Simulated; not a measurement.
# TiSe₂: electron bands

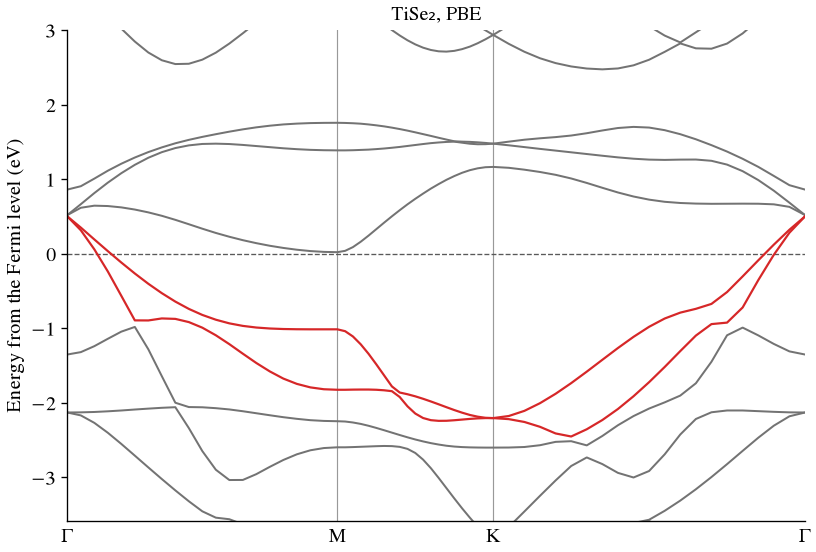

A single layer of TiSe₂ with a hexagonal cell, 3.1 Å from its lowest to its highest nuclei, a = 3.539 Å in the plane. The plot shows bands taken from a PBE calculation by the program (a plane-wave cutoff of 420 eV and 9 × 9 × 1 k-points). Zero is the Fermi level.

There is no gap: two bands pass through the Fermi level on the path. The lowest of them runs from −2.45 eV between K and Γ (about 25 % of the way from K) to 0.50 eV at Γ. Another, higher up, runs from −2.21 eV at K to 0.50 eV at Γ. The run leaves out spin–orbit coupling, which splits some of these bands by up to a few tenths of an eV.

The run (SCF and bands, PBE, TiSe2, 3 atoms, k-mesh 9×9×1, cutoff 420 eV) took 2.5 s on 4 threads of AMD EPYC 9R45 (Zen 5), shared host.
